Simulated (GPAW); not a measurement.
# Band structure of CuCl

Nantokite (CuCl) (space group F4̄3m, No. 216); a = 5.406 Å. These bands were taken from a PBE calculation by GPAW (a plane-wave cutoff of 600 eV). Dots are the computed points. Zero is the top of the valence band.

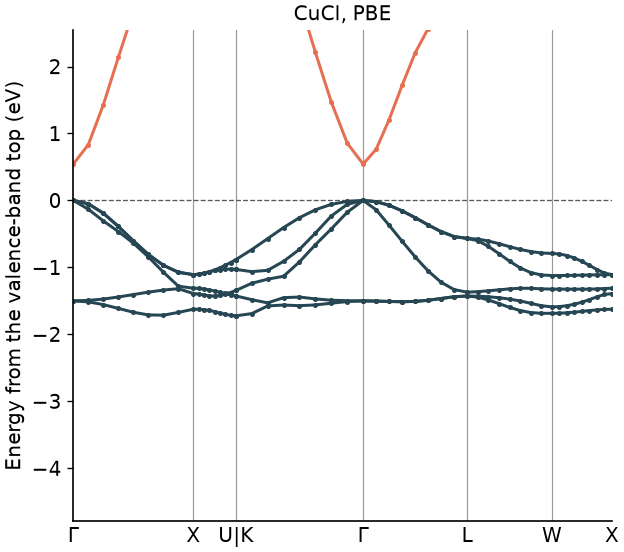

## Questions

1. Where on the path does the valence band peak?
2. Where is the bottom of the conduction band?
3. Is the gap on this path direct, and how large is it?

## Answers

1. At Γ.
2. At Γ.
3. Direct, 0.54 eV.

Gaps from PBE tend to fall short of measured ones, often by a third or more.

Wall times in the study that this comes from, which may hold more runs than are used here (GPAW, PBE, CuCl, 2 atoms, cutoff 600 eV), all on 8 MPI ranks of Intel Xeon Platinum 8488C (Sapphire Rapids), shared host:

| run | k-mesh | wall time |
| --- | --- | --- |
| SCF | 8×8×8 | 6.8 s |
| bands | – | 5.9 s |

Each time is that of one step. Some steps read the files of earlier runs, which need not all be listed here.
